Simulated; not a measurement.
# SiC (F-43m): Si_C, q = −1

How does the lattice of SiC (F-43m) respond to Si_C at charge −1, and which states lie at the filling edge? The model is a cell of 54 host atoms with 1 C taken out and 1 Si put in.

Calculated with an electronic-structure code; plane-wave PAW DFT, r2SCAN; relaxation and single points of a defect supercell at fixed charge in a uniform background.

### 1. The structure

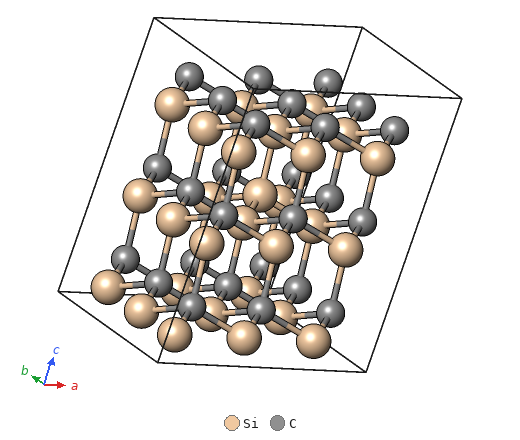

The starting structure, seen from a free direction (silicon light orange, carbon grey).

The cell holds 54 atoms: 28 Si and 26 C. Its edges and angles: a = 9.242 Å, b = 9.242 Å, c = 9.242 Å, α = 60.0°, β = 60.0°, γ = 60.0°. It derives from SiC (space group F-43m). Nearest the centre at fractional (0.417, 0.417, 0.417): Si28 at 0.00 Å, Si29 at 1.89 Å, Si45 at 1.89 Å, Si33 at 1.89 Å, Si27 at 1.89 Å, C46 at 3.08 Å, C34 at 3.08 Å, C30 at 3.08 Å. The cell carries charge −1.

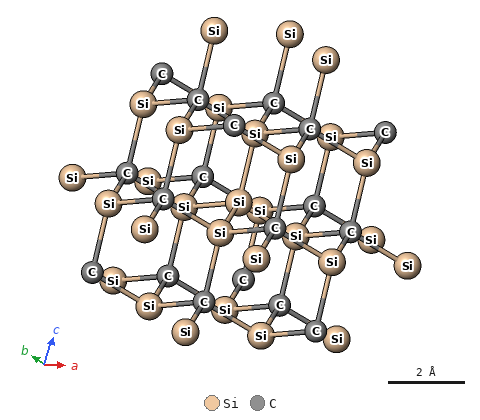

The atoms within 5 Å of the centre.

Screening for the image-charge correction: ε∞ = 7.01, ε0 = 10.34, computed on the host (DFPT, PBEsol, on the LDA cell), and a cell off the functional's own equilibrium shifts the ionic part.

The cell's shortest repeat is 9.2 Å.

The run is spin-polarised, with the moment locked to 1 μB.

### 2. Relaxation, r2SCAN

Random displacements of about 0.05 Å break the site symmetry at the start, so that the relaxation can reach a distorted minimum if there is one. Forces are taken on a 2×2×2 shifted mesh. The cell holds 1 electron more than the neutral one, with a uniform background that keeps it neutral on the whole. The electron count is odd, so at least one spin is unpaired; this run locks the moment at 1 μB.

File qm1_M1.relax/input.yaml:

```yaml
crystal:
  lattice:
    - [0.0, 6.53484224, 6.53484224]
    - [6.53484224, 0.0, 6.53484224]
    - [6.53484224, 6.53484224, 0.0]
  atoms:
    - { symbol: Si, position: [0.0, 0.0, 0.0] }
    - { symbol: C, position: [0.08333333, 0.08333333, 0.08333333] }
    - { symbol: Si, position: [0.0, 0.0, 0.33333333] }
    - { symbol: C, position: [0.08333333, 0.08333333, 0.41666667] }
    - { symbol: Si, position: [0.0, 0.0, 0.66666667] }
    - { symbol: C, position: [0.08333333, 0.08333333, 0.75] }
    - { symbol: Si, position: [0.0, 0.33333333, 0.0] }
    - { symbol: C, position: [0.08333333, 0.41666667, 0.08333333] }
    - { symbol: Si, position: [0.0, 0.33333333, 0.33333333] }
    - { symbol: C, position: [0.08333333, 0.41666667, 0.41666667] }
    - { symbol: Si, position: [0.0, 0.33333333, 0.66666667] }
    - { symbol: C, position: [0.08333333, 0.41666667, 0.75] }
    - { symbol: Si, position: [0.0, 0.66666667, 0.0] }
    - { symbol: C, position: [0.08333333, 0.75, 0.08333333] }
    - { symbol: Si, position: [0.0, 0.66666667, 0.33333333] }
    - { symbol: C, position: [0.08333333, 0.75, 0.41666667] }
    - { symbol: Si, position: [0.0, 0.66666667, 0.66666667] }
    - { symbol: C, position: [0.08333333, 0.75, 0.75] }
    - { symbol: Si, position: [0.33333333, 0.0, 0.0] }
    - { symbol: C, position: [0.41666667, 0.08333333, 0.08333333] }
    - { symbol: Si, position: [0.33333333, 0.0, 0.33333333] }
    - { symbol: C, position: [0.41666667, 0.08333333, 0.41666667] }
    - { symbol: Si, position: [0.33333333, 0.0, 0.66666667] }
    - { symbol: C, position: [0.41666667, 0.08333333, 0.75] }
    - { symbol: Si, position: [0.33333333, 0.33333333, 0.0] }
    - { symbol: C, position: [0.41666667, 0.41666667, 0.08333333] }
    - { symbol: Si, position: [0.33333333, 0.33333333, 0.33333333] }
    - { symbol: Si, position: [0.41666667, 0.41666667, 0.41666667] }
    - { symbol: Si, position: [0.33333333, 0.33333333, 0.66666667] }
    - { symbol: C, position: [0.41666667, 0.41666667, 0.75] }
    - { symbol: Si, position: [0.33333333, 0.66666667, 0.0] }
    - { symbol: C, position: [0.41666667, 0.75, 0.08333333] }
    - { symbol: Si, position: [0.33333333, 0.66666667, 0.33333333] }
    - { symbol: C, position: [0.41666667, 0.75, 0.41666667] }
    - { symbol: Si, position: [0.33333333, 0.66666667, 0.66666667] }
    - { symbol: C, position: [0.41666667, 0.75, 0.75] }
    - { symbol: Si, position: [0.66666667, 0.0, 0.0] }
    - { symbol: C, position: [0.75, 0.08333333, 0.08333333] }
    - { symbol: Si, position: [0.66666667, 0.0, 0.33333333] }
    - { symbol: C, position: [0.75, 0.08333333, 0.41666667] }
    - { symbol: Si, position: [0.66666667, 0.0, 0.66666667] }
    - { symbol: C, position: [0.75, 0.08333333, 0.75] }
    - { symbol: Si, position: [0.66666667, 0.33333333, 0.0] }
    - { symbol: C, position: [0.75, 0.41666667, 0.08333333] }
    - { symbol: Si, position: [0.66666667, 0.33333333, 0.33333333] }
    - { symbol: C, position: [0.75, 0.41666667, 0.41666667] }
    - { symbol: Si, position: [0.66666667, 0.33333333, 0.66666667] }
    - { symbol: C, position: [0.75, 0.41666667, 0.75] }
    - { symbol: Si, position: [0.66666667, 0.66666667, 0.0] }
    - { symbol: C, position: [0.75, 0.75, 0.08333333] }
    - { symbol: Si, position: [0.66666667, 0.66666667, 0.33333333] }
    - { symbol: C, position: [0.75, 0.75, 0.41666667] }
    - { symbol: Si, position: [0.66666667, 0.66666667, 0.66666667] }
    - { symbol: C, position: [0.75, 0.75, 0.75] }
  host:
    repeats: [3, 3, 3]
    atoms:
      - { symbol: Si, position: [0.0, 0.0, 0.0] }
      - { symbol: C, position: [0.25, 0.25, 0.25] }
total_charge: -1
basis:
  ecutwfc: 500
  xc_grid: 2
hamiltonian:
  xc: r2scan
kpoints:
  mp_grid: { grid: [2, 2, 2], shift: [0.5, 0.5, 0.5] }
magnetization:
  spin_polarized: true
  initial_magnetization: 1
  spin_locking: { lock_magnetization: hard }
scf:
  occupations: { method: fixed }
  max_iter: 100
output:
  forces: true
  charged_corrections:
    epsilon: 7.01
    static_epsilon: 10.34
    defect_position: [0.416667, 0.416667, 0.416667]
relax:
  f_tol: 0.02
  max_steps: 80
  random_displacement: { amplitude: 0.05, seed: 5664 }
checkpoint:
  write: "../qm1_M1.relax.run"
  compress: false
  write_wavefunctions: true
  write_every: 100000
```

Launch:

```
> dft run input.yaml --threads 4 --pin off --max-ram 7536MiB --backend cpu --events-out ev --progress --plain --runs-dir out
```

Numbers of over 12 decimals in the logs are rounded to 6 here.

Log:

```text
[... repeated set-up lines and file paths are left out, and long positions are rounded to six places ...]
Warning: This run holds its total moment fixed (magnetization.spin_locking.lock_magnetization: hard) and mixes its density by anderson or broyden (scf.mixing.algorithm, typed or taken by auto). [...]
Engine: dft, aarch64-unknown-linux-gnu
Pseudopotentials: kind: paw
Pseudopotential: Si, paw, valence charge 4, recommended cutoff 500 eV (meta_gga), Si.paw
Pseudopotential: C, paw, valence charge 4, recommended cutoff 500 eV (meta_gga), C.paw
Functional definition: r2SCAN
  parameter k0 = 0.174
  parameter k1 = 0.065
  parameter a1 = 4.9479
  exchange = r2scan_x(k0 = k0, k1 = k1, a1 = a1)
  correlation = r2scan_c
Crystal: 54 atoms, lattice volume = 558.130 Å³
Basis set: ecut = 500 eV, 14163 PW (Γ), exchange–correlation on 144×144×144 points (8 copies of the dense FFT grid, shifted against one another)
Bands: 163, of which v1, the nominal top of the filled ones, is band 109 counted from 1 (108 counted from 0)
Symmetry: 1 space group operations
k-points: 4 of 8 (time reversal used)
Non-local potential: Si, projectors of the file, l = 0: 2, l = 1: 2, l = 2: 2
Non-local potential: C, projectors of the file, l = 0: 2, l = 1: 2, l = 2: 1
PAW form: soft (Blöchl's): semilocal exchange-correlation on the pseudo side does not see the compensation charge
PAW frozen core: Si, regenerated for the run's functional (the file was generated under x = pbe(κ = 0.804, μ = 0.219515), c = pbe(β = 0.066725))
PAW frozen core: C, regenerated for the run's functional (the file was generated under x = pbe(κ = 0.804, μ = 0.219515), c = pbe(β = 0.066725))
PAW one-centre angular grid: Si, 302 points (default); XC on 160 Gauss nodes
PAW one-centre angular grid: C, 302 points (default); XC on 239 of its mesh's 2573 points in the sphere
Initial density: superposition of atomic densities (chi_scale 0.1, normalization cell)
Starting moments: Σ|m| = 1 μB on 54 of 54 sites
Initial wavefunctions: pseudopotential atomic-orbital guess
Functional: x = r2scan, c = r2scan; τ floored in thin density (d = 2e-4 eV/Å³)
SCF iter   1: F=—  HF=-24462.272899 eV  |F-HF|=—  |Δ(HF+E_count)|=         —  Δρ=7.13e-2 (↑7.03e-2 ↓7.13e-2)  dr2=1.37e2  dr2_τ=3.80e0  dr2_m=9.11e-3  M=1.000 μB ∫|m|=1.000 μB  β_m=1.20  ethr=3.10e-3  ⟨swp⟩=5.0  Hψ=4550  notcnv=0  defer=416
preconditioner: auto → Resta (q_TF=auto, 2.331 Å⁻¹)  ε∞=3.9  [insulator: Δε(μ)=0.124 eV  Ē_g=13.523 eV  n_scr=112 (ndim 8)  ℏωp=23.2 eV  f_vac=0.000  ε∞_Penn≈3.9]
spin=Collinear: Resta preconditioning applied to the charge; magnetization (m = ρ↑ − ρ↓) channel mixes plain (no charge-response kernel on spin).
SCF iter   2: F=—  HF=-24437.711603 eV  |F-HF|=—  |Δ(HF+E_count)|=    2.46e1  Δρ=4.16e-2 (↑4.15e-2 ↓4.16e-2)  dr2=4.59e1  dr2_τ=3.05e-1  dr2_m=4.16e-4  M=1.000 μB ∫|m|=1.032 μB  β_m=1.20  ethr=3.10e-3  ⟨swp⟩=3.0  Hψ=2292  notcnv=0  defer=420  κ⁻¹=1.0e0(r=1)
SCF iter   3: F=—  HF=-24429.202708 eV  |F-HF|=—  |Δ(HF+E_count)|=    8.51e0  Δρ=1.58e-2 (↑1.58e-2 ↓1.58e-2)  dr2=4.18e0  dr2_τ=1.60e-2  dr2_m=3.20e-4  M=1.000 μB ∫|m|=1.074 μB  β_m=1.20  ethr=3.10e-3  ⟨swp⟩=3.0  Hψ=2072  notcnv=0  defer=413  κ⁻¹=7.7e-2(r=2)
SCF iter   4: F=—  HF=-24429.520824 eV  |F-HF|=—  |Δ(HF+E_count)|=   3.18e-1  Δρ=1.03e-2 (↑1.03e-2 ↓1.02e-2)  dr2=1.37e0  dr2_τ=7.41e-3  dr2_m=5.15e-5  M=1.000 μB ∫|m|=1.058 μB  β_m=1.20  ethr=1.93e-3  ⟨swp⟩=3.0  Hψ=1932  notcnv=0  defer=413  κ⁻¹=3.7e-3(r=3)
SCF iter   5: F=—  HF=-24429.736501 eV  |F-HF|=—  |Δ(HF+E_count)|=   2.16e-1  Δρ=1.26e-3 (↑1.26e-3 ↓1.18e-3)  dr2=3.18e-2  dr2_τ=3.98e-4  dr2_m=9.96e-5  M=1.000 μB ∫|m|=1.034 μB  β_m=1.20  ethr=6.33e-4  ⟨swp⟩=2.6  Hψ=1701  notcnv=0  defer=418  κ⁻¹=7.4e-5(r=4)
SCF iter   6: F=—  HF=-24429.735532 eV  |F-HF|=—  |Δ(HF+E_count)|=   9.69e-4  Δρ=6.43e-4 (↑6.16e-4 ↓6.43e-4)  dr2=8.16e-3  dr2_τ=1.15e-4  dr2_m=2.56e-5  M=1.000 μB ∫|m|=1.049 μB  β_m=1.20  ethr=1.47e-5  ⟨swp⟩=2.6  Hψ=1618  notcnv=0  defer=420  κ⁻¹=3.1e-5(r=5)
SCF iter   7: F=—  HF=-24429.735735 eV  |F-HF|=—  |Δ(HF+E_count)|=   2.03e-4  Δρ=3.12e-4 (↑3.09e-4 ↓3.12e-4)  dr2=1.33e-3  dr2_τ=1.01e-5  dr2_m=4.46e-6  M=1.000 μB ∫|m|=1.049 μB  β_m=1.20  ethr=3.76e-6  ⟨swp⟩=2.5  Hψ=2084  notcnv=0  defer=420  κ⁻¹=5.7e-6(r=6)
SCF iter   8: F=—  HF=-24429.736089 eV  |F-HF|=—  |Δ(HF+E_count)|=   3.54e-4  Δρ=1.31e-4 (↑1.28e-4 ↓1.31e-4)  dr2=2.26e-4  dr2_τ=2.73e-6  dr2_m=2.80e-6  M=1.000 μB ∫|m|=1.044 μB  β_m=1.20  ethr=6.13e-7  ⟨swp⟩=2.2  Hψ=1743  notcnv=0  defer=420  κ⁻¹=2.1e-6(r=7)
SCF iter   9: F=—  HF=-24429.736215 eV  |F-HF|=—  |Δ(HF+E_count)|=   1.26e-4  Δρ=3.58e-5 (↑3.39e-5 ↓3.58e-5)  dr2=2.26e-5  dr2_τ=1.34e-7  dr2_m=4.06e-7  M=1.000 μB ∫|m|=1.045 μB  β_m=1.20  ethr=1.04e-7  ⟨swp⟩=2.0  Hψ=1569  notcnv=0  defer=420  κ⁻¹=2.2e-7(r=8)
SCF iter  10: F=—  HF=-24429.736216 eV  |F-HF|=—  |Δ(HF+E_count)|=   1.07e-6  Δρ=1.85e-5 (↑1.81e-5 ↓1.85e-5)  dr2=6.19e-6  dr2_τ=4.49e-8  dr2_m=6.88e-8  M=1.000 μB ∫|m|=1.046 μB  β_m=1.20  ethr=4.61e-9  ⟨swp⟩=3.5  Hψ=3259  notcnv=0  κ⁻¹=1.5e-7(r=8)
[...]
relax step   5: F+E_penalty+E_count = -24436.86500270 eV  Δ(F+E_penalty+E_count) = -2.034e-3 eV  max|allowed force component| = 5.899e-2 eV/Å  Δτ_max = 0.0140 Å  (8 SCF iters, dr2 threshold 6.78e-7 eV, accepted)
[...]
relax step   6: F+E_penalty+E_count = -24436.86594457 eV  Δ(F+E_penalty+E_count) = -9.419e-4 eV  max|allowed force component| = 3.789e-3 eV/Å  Δτ_max = 0.0036 Å  (8 SCF iters, accepted)
NSCF: frozen V_eff on 4 k-points
the band table was solved once a step of the walk had ended and its energy, with any forces and stress, was formed, with the checks that follow a solve (7441 applications of the Hamiltonian). They found nothing against the state; [...]
iter 1 solved again at ethr=1.69e-12 eV; its pass at ethr=3.10e-3 eV (dr2=3.66e-9 eV) is discarded
SCF iter   1: F=—  HF=-24436.865945 eV  |F-HF|=—  |Δ(HF+E_count)|=         —  Δρ=4.70e-7 (↑4.70e-7 ↓4.69e-7)  dr2=3.65e-9  dr2_τ=1.87e-11  dr2_m=1.59e-11  M=1.000 μB ∫|m|=1.036 μB  β_m=1.20  ethr=1.69e-12  ⟨swp⟩=2.9  Hψ=4707  notcnv=0
SCF iter   2: F=-24436.865945 eV  HF=-24436.865945 eV  |F-HF|=6.66e-10  |Δ(HF+E_count)|=  6.08e-10  Δρ=3.55e-7 (↑3.54e-7 ↓3.55e-7)  dr2=2.20e-9  dr2_τ=8.64e-12  dr2_m=3.20e-13  M=1.000 μB ∫|m|=1.036 μB  ethr=1.68e-12  ⟨swp⟩=1.5  Hψ=1340  notcnv=0
SCF 7 converged in 2 iterations: F = -24436.865945 eV  dr2 = 2.20e-9
NSCF: frozen V_eff on 4 k-points
the band table was solved once a step of the walk had ended and its energy, with any forces and stress, was formed, with the checks that follow a solve (4669 applications of the Hamiltonian). They found nothing against the state; [...]
SCF converged after 2 iterations
Stability not checked: this state was not tested for a lower state beside it, because the mixer in use, unlike msr1, does not test its closes by its own steps (another_mixer; see scf.mixing.algorithm and scf.lower_state_search)
Magnetization: 1.0000 μB (109.0000 up, 108.0000 down)
Absolute magnetization: 1.0400 μB (∫|ρ↑−ρ↓|, with the PAW one-centre terms)
Spin contamination: 0.0011 ħ² per cell (⟨S²⟩ above its minimum at these occupations)
Per-site moments (μB) at R_I (Å): [(0.00447172, 0.778342), (0.0045432, 0.779083), (0.00411388, 0.761156), [... 51 left out ...]
Free energy (F): -24436.865945 eV
Harris-Foulkes:  -24436.865945 eV  (|F-HF|=6.66e-10)
Internal energy: -24436.865945 eV  (E = F + TS)
E sigma→0 (E₀):  -24436.865945 eV
Fermi energy:    11.879416 (↑ 12.070019, ↓ 10.118639) eV
--- Per-component energies (eV) ---
  E_band       = 731.362657
  E_kinetic    = 3667.805902
  E_local      = -2744.602161  (includes V_loc(G=0)·N_el)
  E_nonlocal   = 1374.742324
  E_hartree    = 872.564584
  E_xc         = -2760.975721
  E_vxc        = -3216.305337  (∫ρ·V_xc dr)
  E_paw        = -17170.117561  (= ΣΔE_a)
  E_vpaw       = -245.952647  (= ΣTr[D̂ρ^β])
  E_aug_tail   = 0.000224  (compensation charges beyond the density's cutoff)
  E_vtau       = 150.545254  (kinetic-family band-sum trace: ∫τ·v_τ [+ j·A + Jᵃ·Aᵃ] dr)
  E_ewald      = -7673.499296
  E_core_change = -2.784241  (= ΣΔE_core)
  E_smearing   = -0.000000  (= −TS)
  E_closure    = -0.000000  (closes the sum)
  E_deformation_potential = -18.322288  (in the stress; not in F)
  Σ components = -24436.865945   (vs F -24436.865945, Δ=0.00e0)
--- Forces (eV/Å), atoms counted from 1 ---
  atom   1  Si    -0.00032278    -0.00011523     0.00116934
  atom   2  C     -0.00000884    -0.00016048     0.00025800
  [... 23 atoms left out ...]
  atom  26  C      0.00055689     0.00032902    -0.00154352
  atom  27  Si     0.00244136     0.00226734     0.00339732
  atom  28  Si     0.00034577     0.00094897     0.00103776
  atom  29  Si    -0.00224530    -0.00376093     0.00219337
  atom  30  C      0.00048708     0.00065364     0.00037669
  [... 1 atom left out ...]
  atom  32  C      0.00078271     0.00021073     0.00000451
  atom  33  Si    -0.00277512     0.00145323    -0.00198822
  atom  34  C      0.00112481     0.00111527     0.00081975
  [... 10 atoms left out ...]
  atom  45  Si     0.00159075    -0.00360988    -0.00262027
  atom  46  C      0.00107560     0.00075314     0.00076867
  [... 8 atoms left out ...]
  max |Σ_I F_I| component: 1.35e-3 eV/Å
--- Charged-cell corrections in eV (Makov–Payne, q = -1.000 e, ε = 10.340) ---
  F (periodic)     = -24436.865945  (uncorrected; the corrections below are reported, never added to it)
  E_corr1          = +0.244266  (monopole, q²α_M/2εL)
  F Makov-Payne    = -24436.621679  (F + E_corr1; no measured alignment; for a localised charge, not one spread in a band: unchecked)
  no potential alignment in this run, which stands beside a crystal: run the host's input off dft write-host-input, and read the two finished runs by dft place-levels (neither reads a slab, a wire or a sheet, whose cell leaves a vacuum)
--- Band table (eV; the first three rows and the last of 8) ---
  k-point 0 ↑: bands = ["-6.6451", "-5.5596", "-4.9110", "-4.9110", [... 155 left out ...] "18.2647", "18.3537", "18.3951", "18.3951"]
  k-point 1 ↑: bands = ["-6.2829", "-5.9112", "-5.5379", "-5.2388", [... 155 left out ...] "18.1505", "18.2245", "18.2816", "18.3297"]
  [... further k-points left out ...]
--- Relaxed structure (6 steps of the walk, 6 accepted, 0 SCFs on fresh bases) ---
  F+E_penalty+E_count = -24436.86594457 eV   max|allowed force component| = 3.789e-3 eV/Å
  atoms:
    - { symbol: Si, position: [-5.762236973420122e-5, -0.000237, 0.000275] }
    - { symbol: C, position: [0.083380, 0.083195, 0.083702] }
    [... 23 atoms left out ...]
    - { symbol: C, position: [0.417266, 0.417080, 0.077468] }
    - { symbol: Si, position: [0.322325, 0.322147, 0.322652] }
    - { symbol: Si, position: [0.416397, 0.416217, 0.416725] }
    - { symbol: Si, position: [0.322767, 0.322575, 0.698684] }
    - { symbol: C, position: [0.417016, 0.416832, 0.755537] }
    [... 1 atom left out ...]
    - { symbol: C, position: [0.417090, 0.754947, 0.077875] }
    - { symbol: Si, position: [0.322756, 0.698174, 0.323094] }
    - { symbol: C, position: [0.417011, 0.755033, 0.417340] }
    [... 10 atoms left out ...]
    - { symbol: Si, position: [0.698358, 0.322582, 0.323088] }
    - { symbol: C, position: [0.755217, 0.416830, 0.417338] }
    [... 8 atoms left out ...]
```

Elapsed: 6.2 min, on 4 threads of Arm Neoverse V1, shared host; peak memory 3.3 GiB.

The steps of the relaxation:

```
step  energy less that of the first step (eV)  largest force component (eV/Å)
   1                                   0.0000                          8.8260
   2                                  -6.1421                          2.0027
   3                                  -7.1147                          0.3260
   4                                  -7.1268                          0.1041
   5                                  -7.1288                          0.0590
   6                                  -7.1297                          0.0038
```

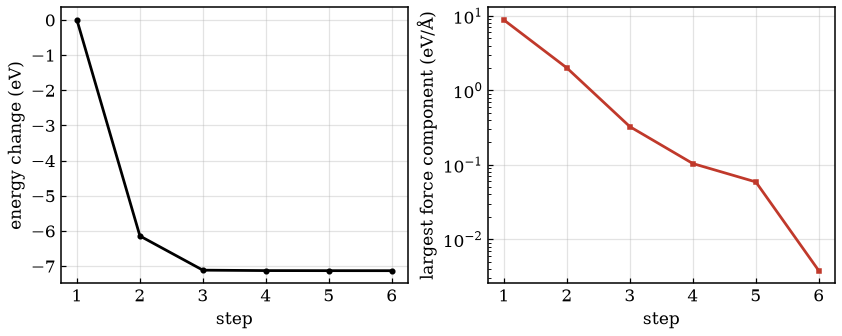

Energy and largest force along the relaxation.

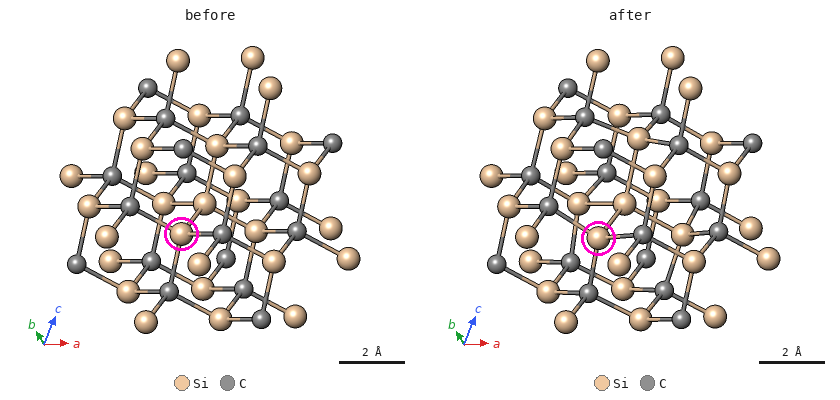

Before and after: the atoms that start within 5 Å of the centre. Si27, which moves most, is ringed if it is among them.

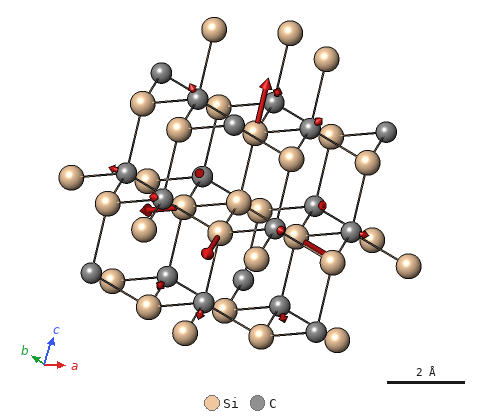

Displacements in the relaxation from the typed sites near the centre, exaggerated, the mean shift taken out; the longest in the cell stands for 0.25 Å.

The atoms that moved most (Å, from the sites as typed, ahead of the random displacement, the mean shift of all atoms taken out):

```
atom      dx      dy      dz  length
Si27  -0.144  -0.144  -0.144   0.249
Si29   0.138   0.138  -0.138   0.239
Si45  -0.138   0.138   0.138   0.239
Si33   0.138  -0.138   0.138   0.239
 C26  -0.036  -0.036   0.008   0.052
 C10   0.008  -0.036  -0.036   0.052
 C22  -0.036   0.008  -0.036   0.052
 C46   0.005   0.036   0.036   0.052
```

The largest force component ends at 0.0038 eV/Å, within the tolerance of 0.02 eV/Å. The energy fell by 7.13 eV, counted from the randomly displaced start.

Neighbours of Si28 at the end:

```
atom  distance (Å)
Si33         2.128
Si29         2.128
Si45         2.128
Si27         2.130
 C22         3.127
 C10         3.127
 C26         3.127
 C12         3.131
 C40         3.131
 C24         3.131
 C32         3.131
 C16         3.131
 C44         3.131
 C30         3.137
 C34         3.137
 C46         3.137
```

[end of part 1 of 2]

[Logs are printed without paths, hosts, clocks, repeated set-up lines and the standing remarks that a program may print on its own settings, such as how far it seeks lower states.]

[Hosts, paths, dates, database ids (printed as entryN), source tags and the programs' standing remarks are cut or masked in the printed files.]

[A defect's name tells the site on which it was built; relaxed atoms can leave that site.]

[For some hosts the program warned that the k-mesh of the response run may be too coarse for force constants and the static dielectric constant; such warnings are not shown here.]
